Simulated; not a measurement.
Be₂Co (charge +0.25): single-point calculation

The run: single-point calculation of Be₂Co (Fmmm, 3 atoms in the cell, total charge +0.25). Method and program: DFT PBE, scalar-relativistic, plane waves, PAW, spin-polarised.

The structure derives from a Materials Project entry. It belongs to a series of runs on one base structure; here: as before, with the keys of group mixing set back to the reference's. Figures and captions count atoms from 1; the log counts them from 0 in places.

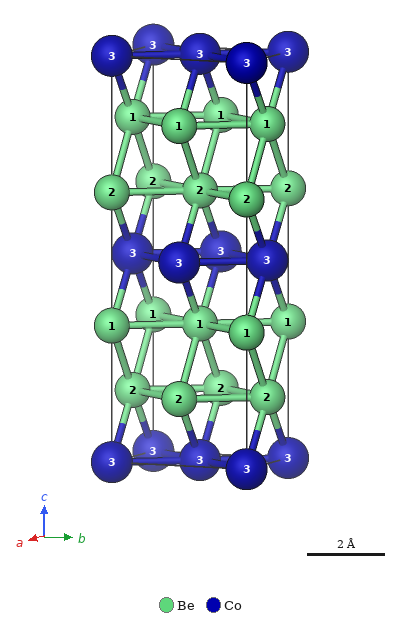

The input geometry (ball-and-stick view of the cell 4 times as large as that of the calculation, set on its symmetry axes, seen slightly off an axis; atoms are numbered from 1 in the order of the input).

The input:
```yaml
crystal:
  lattice:
    - [0.0, 1.919492, 5.332543]
    - [1.338494, 0.0, 5.332543]
    - [1.338494, 1.919492, 0.0]
  atoms:
    - { symbol: Be, position: [0.336058, 0.336058, 0.663942] }
    - { symbol: Be, position: [0.663942, 0.663942, 0.336058] }
    - { symbol: Co, position: [0.0, 0.0, 0.0], spin: 1.19 }
total_charge: 0.25
basis:
  ecutwfc: 420
kpoints:
  mp_grid: { grid: [2, 3, 2] }
hamiltonian:
  xc: pbe
scf:
  occupations: { method: methfessel_paxton, width: "0.01 Ry" }
  lower_state_search: "off"
  n_extra_bands: 2
  convergence: { dr2_threshold: "1e-2 eV" }
  max_iter: 87
output:
  forces: true
  stress: true
  eigenvalues: true
  populations: true
magnetization:
  spin_polarized: true
```

Machine: 1 thread of an Arm (aarch64) CPU, shared host.

Run as:
```bash
dft run input.yaml --threads 1 --pin off --max-ram 1331MiB --backend cpu --events-out ev --progress --plain --runs-dir out
```

The program's output:
```
Warning: crystal.symmetry: narrowed to the stabiliser of the k-point mesh — unitary ops 8 → 2; excluded 6 operations that carry a point of the 2×3×2 mesh (shift [0, 0, 0]) off the mesh (the run samples exactly the mesh kpoints.mp_grid names, as under crystal.symmetry.detect: false, and its converged state has the mesh's symmetry, not the crystal's; ε∞, the Born charges and the force constants of a linear response (`dielectric:` by the response, `phonons.method: dfpt`) are averaged over those of the crystal's operations that the state keeps within a tolerance, where `mesh_tensors`, `unaveraged_element` or `gamma_mean_max_change_ev_ang2` stands beside them; a row that `dielectric.field_direction` solves alone is averaged likewise, with nothing beside; a Γ-centred mesh of equal divisions is mapped onto itself by every operation and keeps the whole group, as does a half-shifted one under kpoints.further_shifts: images)
Warning: the band count 13 (scf.n_extra_bands) hosts the net moment |M| = 1.1900 μB (N_el = 20.75) but caps the reachable moment at 2·n_bands − N_el = 5.2500 μB, below the 15 bands that the automatic rule leaves for it — a moment growing past the seed, or the majority channel's smearing tail, pins there with fewer empty majority states than that count leaves; raise or omit scf.n_extra_bands unless the cap is intended
Warning: scf.convergence.dr2_threshold = 1e-2 eV is looser than this run's default, which is 1e-7 eV or tighter. The error in the forces grows as the threshold's square root, so leave the key out unless less accurate forces are enough
Warning: output.stress: scf.convergence.dr2_threshold = 1e-2 eV is looser than the 3e-10 eV advised for a printed stress (1e-10 eV for each atom of the cell: 3). What an SCF threshold leaves in a stress goes as its square root, and in the free energy as the threshold itself, and one threshold admits the most on a small cell: of the crystals measured, under no hybrid functional and no lock of the moments, on runs that ended without the residual-converged pass, on stresses that held no estimate of that error, the worst erred by over 100 MPa in a component at 1e-7 eV an atom and by under 5 at 1e-10. Set scf.convergence.dr2_threshold to 3e-10 eV or tighter. The threshold is an SCF's pass mark: one that does not reach it within its budget of iterations ends unconverged, or closes short of it on a stop that the run arms, and scf.convergence.dr2_threshold's page says what that costs each kind of run
basis.fft_grid_basis auto: the FFT boxes are laid along the combinations [[1, -1, 0], [0, 1, 0], [0, 0, 1]] of the cell's own vectors, 2.340, 5.498 and 2.340 Å long. The dense box has 16×40×16 points. Along the cell's own vectors, as sized, it would have 40×40×16, 2.50 times as many. basis.fft_grid_basis: typed keeps the cell's own vectors: state it where this run's energies or levels are differenced outside the engine with another run's, or held beside a run that keeps those vectors.
scf.n_extra_bands = 2 over 11 filled bands (N_el = 20.8): the run solves 13 bands
Engine: dft, aarch64-unknown-linux-gnu
Pseudopotentials: kind: paw
Pseudopotential: Be, paw, valence charge 2, recommended cutoff 420 eV (normal), Be.paw
Pseudopotential: Co, paw, valence charge 17, recommended cutoff 420 eV (normal), Co.paw
Functional definition: PBE
  parameter kappa = 0.804
  parameter beta = 0.06672455060314922
  exchange = pbe_x(kappa = kappa, mu = beta*pi^2/3)
  correlation = pbe_c(beta = beta)
Crystal: 3 atoms, lattice volume = 27.401 Å³
Basis set: ecut = 420 eV, 523 PW (Γ), FFT grids on a1−a2, a2, a3, exchange–correlation on 32×80×32 points (8 copies of the dense FFT grid, shifted against one another)
Bands: 13, of which v1, the nominal top of the filled ones, is band 10 counted from 1 (9 counted from 0)
Symmetry: 2 space group operations
k-points: 8 of 12
Non-local potential: Be, projectors of the file, l = 0: 2, l = 1: 2, l = 2: 1
Non-local potential: Co, projectors of the file, l = 0: 3, l = 1: 2, l = 2: 3, l = 3: 1
PAW form: soft (Blöchl's): semilocal exchange-correlation on the pseudo side does not see the compensation charge
PAW one-centre angular grid: Be, 110 points (default); XC on 64 Gauss nodes
PAW one-centre angular grid: Co, 590 points (default); XC on 64 Gauss nodes
Initial density: superposition of atomic densities (chi_scale 0.1, normalization cell)
Starting moments: Σ|m| = 1.19 μB on 1 of 3 sites
Initial wavefunctions: pseudopotential atomic-orbital guess
Functional: x = pbe(κ = 0.804, μ = 0.2195149727645171), c = pbe(β = 0.06672455060314922)
SCF iter   1: F=—  HF=-5318.745487 eV  |F-HF|=—  |Δ(HF+E_count)|=         —  Δρ=2.68e-1 (↑1.19e-1 ↓2.68e-1)  dr2=5.04e1  dr2_m=1.50e0  M=0.243 μB ∫|m|=0.294 μB  β_m=0.30  ethr=3.10e-3  ⟨swp⟩=4.1  Hψ=975  notcnv=0
preconditioner: auto → none  [insulator: Δε(μ)=0.283 eV  Ē_g=7.303 eV  σ=0.136 eV  W_gap=0.53  n_scr=4 (ndim 8)  ℏωp=25.3 eV  f_vac=0.000  D(μ)=1.36/eV (n_scr^D=12)  ε∞_Penn≈13.0]
SCF iter   2: F=—  HF=-5340.790722 eV  |F-HF|=—  |Δ(HF+E_count)|=    2.20e1  S|Δr|=    0.00e0  Δρ=5.63e-1 (↑5.63e-1 ↓4.52e-1)  dr2=3.39e2  dr2_m=8.32e-1  M=0.302 μB ∫|m|=0.355 μB  β_m=0.30  ethr=3.10e-3  ⟨swp⟩=4.9  Hψ=701  notcnv=0
SCF iter   3: F=—  HF=-5314.317280 eV  |F-HF|=—  |Δ(HF+E_count)|=    2.65e1  S|Δr|=    0.00e0  Δρ=3.01e-2 (↑2.33e-2 ↓3.01e-2)  dr2=4.71e-1  dr2_m=6.75e-2  M=0.416 μB ∫|m|=0.589 μB  β_m=0.30  ethr=3.10e-3  ⟨swp⟩=3.7  Hψ=643  notcnv=0
SCF iter   4: F=—  HF=-5314.217451 eV  |F-HF|=—  |Δ(HF+E_count)|=   9.98e-2  S|Δr|=    0.00e0  Δρ=2.01e-2 (↑1.49e-2 ↓2.01e-2)  dr2=8.11e-2  dr2_m=4.11e-2  M=0.385 μB ∫|m|=0.577 μB  β_m=0.30  ethr=2.27e-3  ⟨swp⟩=2.0  Hψ=370  notcnv=0
SCF iter   5: F=—  HF=-5314.218295 eV  |F-HF|=—  |Δ(HF+E_count)|=   8.44e-4  S|Δr|=    0.00e0  Δρ=1.22e-2 (↑1.22e-2 ↓1.15e-2)  dr2=2.12e-2  dr2_m=1.75e-2  M=0.405 μB ∫|m|=0.584 μB  β_m=1.00  ethr=3.91e-4  ⟨swp⟩=1.1  Hψ=265  notcnv=0
SCF iter   6: F=—  HF=-5314.224007 eV  |F-HF|=—  |Δ(HF+E_count)|=   5.71e-3  S|Δr|=    0.00e0  Δρ=4.39e-3 (↑1.97e-3 ↓4.39e-3)  dr2=1.14e-2  dr2_m=7.54e-4  M=0.414 μB ∫|m|=0.605 μB  β_m=1.00  ethr=1.02e-4  ⟨swp⟩=2.0  Hψ=337  notcnv=0
iter 7 did not close the SCF: its close was put off for a magnetic moment that had not settled (scf_convergence_deferred on its scf_iter line)
SCF iter   7: F=-5314.228306 eV  HF=-5314.225165 eV  |F-HF|=3.14e-3  |Δ(HF+E_count)|=   1.16e-3  S|Δr|=    0.00e0  Δρ=1.18e-3 (↑1.18e-3 ↓8.90e-4)  dr2=1.16e-4  dr2_m=2.08e-4  M=0.402 μB ∫|m|=0.599 μB  β_m=0.30  ethr=4.82e-5  ⟨swp⟩=4.5  Hψ=1345  notcnv=0
SCF iter   8: F=-5314.228442 eV  HF=-5314.226855 eV  |F-HF|=1.59e-3  |Δ(HF+E_count)|=   1.69e-3  S|Δr|=    0.00e0  Δρ=1.14e-3 (↑1.14e-3 ↓4.91e-4)  dr2=2.65e-4  dr2_m=1.17e-4  M=0.406 μB ∫|m|=0.596 μB  ethr=5.59e-7  ⟨swp⟩=2.0  Hψ=1010  notcnv=0
solved again in the potential of the output density, not every published eigenvalue holds within its bar: in spin ↑, 92 eigenvalues moved, the lowest at band 0; the one that moved furthest (k=4, band 10), published at 11.119 eV, moved by -0.10 eV, against a bar of 0.010 eV; in spin ↓, 93 eigenvalues moved, the lowest at band 0; the one that moved furthest (k=5, band 9), published at 12.600 eV, moved by -0.10 eV, against a bar of 0.010 eV (bands and k-points counted from 0; bands.shift_under_output_density.table_levels in the report). At each k-point, in each spin channel, the i-th published eigenvalue, in ascending order, is compared with the i-th on the output side: "moved" is said of an eigenvalue by its index, where the two differ by more than its bar. The level there was still moving when the self-consistency loop ended, or the two rows pair different levels: a move about equal to the distance to the next published one (band + 1 or band - 1 at that k-point) is a sign that the rows do. An eigenvalue that was not read stands at or over a band that did not come within the tolerance in that solve, or its shift or its bar came out as no number: whether it is settled is not known. No published value changes. The table publishes no pair of band edges (a metal's, for one, or one whose gap the smearing's tails bridge, one under two Fermi levels, one with no empty band)
SCF 1 converged in 8 iterations: F = -5314.228442 eV  dr2 = 2.65e-4
  greatest PAW one-centre occupation: 1.000 electrons in one spin orbital (limit 2), on the Co atom at site 2 (counted from 0), in its partial waves of l = 0
this state was not tested for a lower state beside it, because cold or Methfessel-Paxton smearing, or corrected tetrahedra, fill the levels in a way that the test cannot read (fill_not_monotonic; see scf.lower_state_search)
SCF converged after 8 iterations
Magnetization: 0.4062 μB (10.5781 up, 10.1719 down)
Absolute magnetization: 0.5965 μB (∫|ρ↑−ρ↓|, with the PAW one-centre terms)
Spin contamination: 0.0113 ħ² per cell (⟨S²⟩ above its minimum at these occupations)
Per-site moments (μB) at R_I (Å): [(-0.02024388480639801, 0.9083117861322145), (-0.02024388480639792, 0.9083117861322147), (0.4947598383085431, 0.9083117861322145)]
Free energy (F): -5314.228442 eV
Harris-Foulkes:  -5314.226855 eV  (|F-HF|=1.59e-3)
Internal energy: -5314.235967 eV  (E = F + TS)
E sigma→0 (E₀):  -5314.230323 eV
Entropy (-TS):   0.007525 eV (2.508 meV/atom)
Fermi energy:    11.721299 eV
Step filling:    the computed levels leave a gap of 0.2596 eV = 1.9 smearing widths at the electron count; against every level under it full and every level over it empty, smearing changes F+E_penalty+E_count by +3.628 meV and its σ→0 estimate by +1.747 meV
--- Per-component energies (eV) ---
  E_band       = -335.350947
  E_kinetic    = 491.839375
  E_local      = -4832.115565  (includes V_loc(G=0)·N_el)
  E_nonlocal   = 459.211641
  E_hartree    = 2138.101066
  E_xc         = -196.210617
  E_vxc        = -243.794317  (∫ρ·V_xc dr)
  E_paw        = -1631.946925  (= ΣΔE_a)
  E_vpaw       = -488.179695  (= ΣTr[D̂ρ^β])
  E_aug_tail   = 0.000085  (compensation charges beyond the density's cutoff)
  E_ewald      = -1743.115027
  E_smearing   = 0.007525  (= −TS)
  E_closure    = -0.000000  (closes the sum)
  E_deformation_potential = 5.333183  (in the stress; not in F)
  Σ components = -5314.228442   (vs F -5314.228442, Δ=0.00e0)
--- Forces (eV/Å), atoms counted from 1 ---
  atom   1  Be    -0.06853719    -0.00824871    -0.16461619
  atom   2  Be     0.06853719     0.00824871     0.16461619
  atom   3  Co     0.00000000     0.00000000     0.00000000
  max |Σ_I F_I| component: 0.00e0 eV/Å
--- Stress (GPa, compression-positive) ---
        7.142252       8.871298       0.221875
        8.867972      17.717635       1.126625
        0.215995       1.126648      -3.666485
  P = ⅓ Tr σ = 7.0645 GPa (70.645 kbar)
--- Band table (eV; the first three rows and the last of 16) ---
  k-point 0 ↑: bands = ["-83.6540", "-46.9603", "-46.8287", "-46.6623", "1.9107", "5.5958", "6.7176", "8.7533", "9.3542", "10.5086", "10.9029", "11.2636", "20.9293"]
  k-point 1 ↑: bands = ["-83.6070", "-47.2995", "-46.8454", "-46.6207", "6.8225", "7.5851", "8.3605", "8.5364", "10.2510", "10.9816", "11.1993", "11.8328", "15.9584"]
  k-point 2 ↑: bands = ["-83.6192", "-47.0867", "-46.9678", "-46.6320", "4.7581", "7.0491", "8.0041", "9.2138", "9.8472", "10.9670", "10.9933", "11.8292", "16.2210"]
  k-point 7 ↓: bands = ["-83.0186", "-46.6277", "-46.2105", "-46.1392", "7.0463", "8.0583", "8.8087", "9.4160", "9.6772", "11.2806", "12.1111", "13.1073", "16.2613"]
--- Löwdin populations: 3 sites ---
  site symbol       q [e]    m [muB]
     0     Be      1.0399    -0.0108
     1     Be      1.0399    -0.0108
     2     Co     16.9865     0.4947
  spilling = 0.081142 (of n_electrons = 20.750000)
```

File populations.tsv:
```
# site	symbol	l	j	q_up	q_dn
# orbitals = lowdin
# n_electrons = 20.750000
# spilling = 0.081142
0	Be	0_2S	-	0.514571	0.525342
1	Be	0_2S	-	0.514571	0.525342
2	Co	0_3S	-	0.991680	0.991803
2	Co	0_4S	-	0.490385	0.498530
2	Co	1_3P	-	2.998792	2.998760
2	Co	2_3D	-	4.259731	3.756803
```

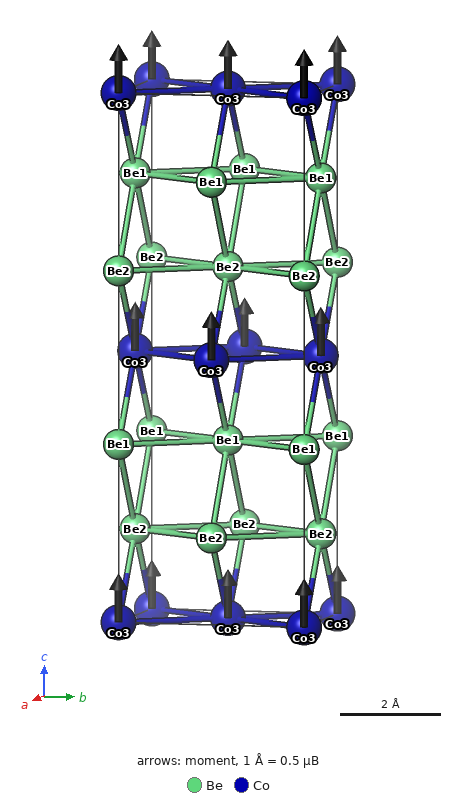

Magnetic moments of the sites as black arrows (ball-and-stick view of the cell 4 times as large as that of the calculation, set on its symmetry axes, seen slightly off an axis; atoms are numbered from 1 in the order of the input); small moments hardly show. The run is collinear, so the axis drawn is arbitrary. Site moments: Co3 (0.49 μB). They are counted near the atoms and needn't add up to the moment of the cell.

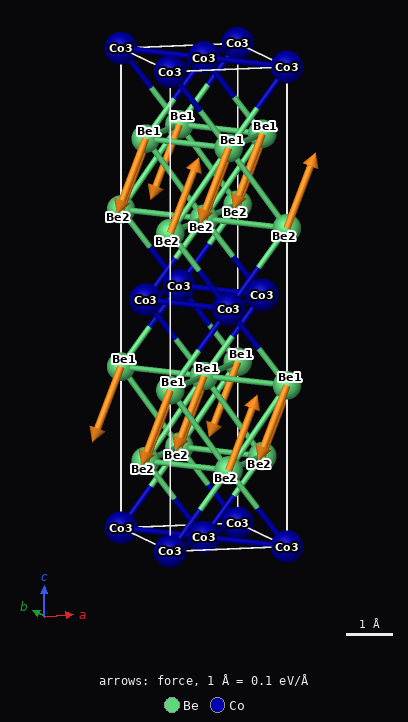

Forces on the atoms as orange arrows (ball-and-stick view of the cell 4 times as large as that of the calculation, set on its symmetry axes, seen slightly off an axis; atoms are numbered from 1 in the order of the input). The largest act on Be1, Be2 (0.18 eV/Å). 

Key numbers:

```json
{"quantity": "outcome", "value": "converged"}
{"quantity": "space group (tolerance 0.01 Å)", "value": "Fmmm (69)"}
{"quantity": "electrons treated", "value": "20.750"}
{"quantity": "free energy", "value": "−5314.2284 eV"}
{"quantity": "Fermi energy", "value": "11.721 eV"}
{"quantity": "gap on the k-point mesh", "value": "none (metallic)"}
{"quantity": "net moment of the cell", "value": "0.41 μB"}
{"quantity": "integrated absolute moment", "value": "0.60 μB"}
{"quantity": "pressure", "value": "7.06 GPa"}
{"quantity": "largest force (length of the vector)", "value": "0.179 eV/Å"}
{"quantity": "wall time", "value": "1.1 s"}
{"quantity": "peak memory", "value": "0.25 GiB"}
```

Remarks:

The k-point mesh is coarse (a preliminary or cheap run), so energies and forces are approximate. Notes on the run: the SCF threshold is loose for the printed forces; the state was not tested for a lower one; the SCF threshold is looser than advised for the printed stress; the k-point mesh lowers the symmetry that the run can use.
